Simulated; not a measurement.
# Charge states of V_O in SiO₂

An O vacancy (V_O) in SiO₂ (P3₁21), in a supercell of 72 atoms. The total energies were computed with r²SCAN. Formation energies are given with chemical potentials of the pure elements. For O this is the O-rich limit, where the defect costs the most; under Si-rich conditions every energy is 4.53 eV lower. The solid line is the lowest formation energy, dotted lines continue each charge state, and the slope is the charge.

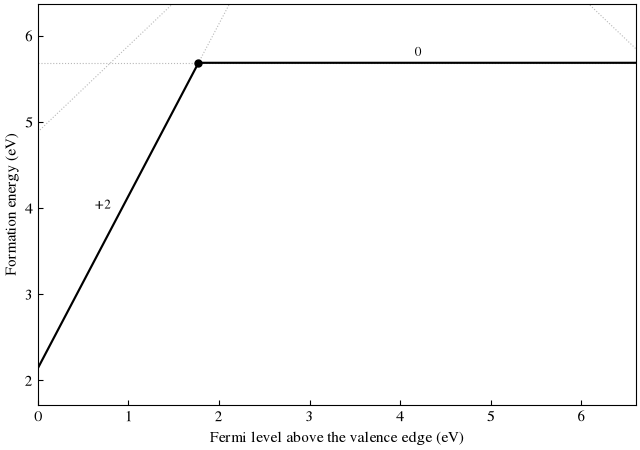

As the Fermi level rises through the gap, the lowest state goes +2 → 0. The transition level is ε(+2/0) = 1.77 eV above the valence edge. +1 is never the lowest state: the defect goes from +2 straight to 0, which is called negative-U behaviour. ε(0/−1) lies less than 0.2 eV outside the gap, too little to rule it out inside.

| charge state | formation energy at the valence edge (eV) | at the conduction edge (eV) |
| --- | --- | --- |
| +2 | 2.14 | 15.34 |
| +1 | 4.88 | 11.48 |
| 0 | 5.68 | 5.68 |
| −1 | 12.45 | 5.85 |

Charge states from +2 to −1 were run. The corrections for finite cell size reach 1.00 eV. The gap is 6.60 eV in r²SCAN, as a rule still less than the measured one.

Measured cost of this study's runs, whether or not they are used above, all on 8 threads of Arm Neoverse V2, shared host:

| run | level | formula | atoms | charge | k-mesh | cutoff | runs | wall time |
| --- | --- | --- | --- | --- | --- | --- | --- | --- |
| cell relaxation | r2SCAN | SiO2 | 9 | 0 | 7×7×5 | 500 eV | 1 | 10 s |
| SCF | r2SCAN | SiO2 | 9 | 0 | 7×7×5 | 500 eV | 1 | 3.1 s |
| SCF | r2SCAN | SiO2 | 72 | 0 | 1×1×1 | 500 eV | 1 | 10 s |
| relaxation of atoms | r2SCAN | SiO2 | 72 | 0 | 1×1×1 | 500 eV | 2 | 20 to 48 s each |
| relaxation of atoms | r2SCAN, spin-polarised | Si24O47 | 71 | -1 to +1 | 1×1×1 | 500 eV | 2 | 3.2 to 6 min each |
| relaxation of atoms | r2SCAN | Si24O47 | 71 | 0 to +2 | 1×1×1 | 500 eV | 2 | 74 s to 2.3 min each |
| relaxation of atoms and bands | r2SCAN | SiO2 | 9 | 0 | 2×2×2 | 500 eV | 1 | 42 s |
| SCF and fields at the nuclei, from a saved state | r2SCAN, spin-polarised | Si24O47 | 71 | -1 to +1 | 2×2×2 | 500 eV | 2 | 2.4 to 2.6 min each |
| SCF, from a saved state | r2SCAN | Si24O47 | 71 | 0 to +2 | 2×2×2 | 500 eV | 5 | 58 to 86 s each |
| SCF and bands | r2SCAN | SiO2 | 9 | 0 | 4×4×4 | 500 eV | 1 | 27 s |
| place-levels (post-processing) | r2SCAN | Si24O47 | 71 | 0 | – | – | 1 | 0.58 s |

Each time is that of one step. Some steps read the files of earlier runs, which need not all be listed here.
